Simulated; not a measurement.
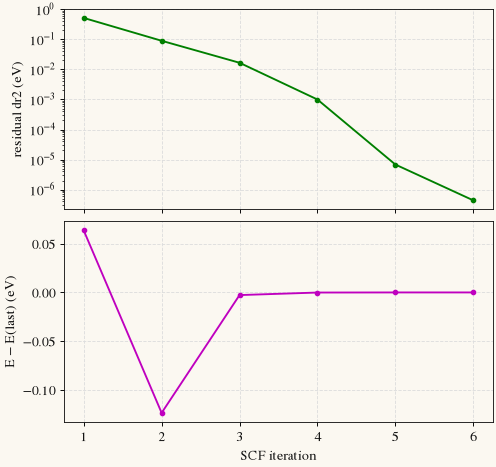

The plot shows the SCF iterations of a calculation: density residual dr2, Harris–Foulkes energy less its last value. The starting density is a sum of atomic densities corrected by a trained network.

Hf₃N₂ (5 atoms in the cell), run with an electronic-structure code.

```
crystal:
  lattice:
    - [1.599426087205, 0.9234290819969, 7.7548432701]
    - [-1.599426087205, 0.9234290819969, 7.7548432701]
    - [0.0, -1.846858163994, 7.7548432701]
  atoms:
    - { symbol: Hf, position: [0.77941866, 0.77941866, 0.77941866] }
    - { symbol: Hf, position: [0.22058134, 0.22058134, 0.22058134] }
    - { symbol: Hf, position: [0.0, 0.0, 0.0] }
    - { symbol: "N", position: [0.61191553, 0.61191553, 0.61191553] }
    - { symbol: "N", position: [0.38808447, 0.38808447, 0.38808447] }
basis:
  ecutwfc: 500
  ecutrho_ratio: 4
kpoints:
  mp_grid: { grid: [15, 15, 15] }
hamiltonian:
  xc: r2scan
scf:
  occupations: { method: gaussian, width: 0.1 }
  algorithm: direct_min
output:
  forces: true
  stress: true
  write_density: true
  write_potential: true
  elf: true
  volumetric_format: npy
```

Run as:
```bash
dft run input.yaml --threads 8 --pin off --max-ram 15360MiB --backend cpu --events-out ev --progress --plain --runs-dir out
```

**Was self-consistency reached?**

It did not finish: the time limit cut it off after 6 iterations. The residual is still falling at the last step (down to 4 × 10⁻⁷).

**Read the residual at the first and at the last step drawn.**

It starts near 0.5 and ends near 4 × 10⁻⁷ eV.

Time and hardware: the run behind this (5 atoms in its input) was stopped at its time limit after 2.5 min of wall time on 8 threads of Intel Xeon at 2.5 GHz (Skylake/Cascade Lake), with a peak memory of 4.5 GiB. The host was shared, so the time is rough. The program was a development build.
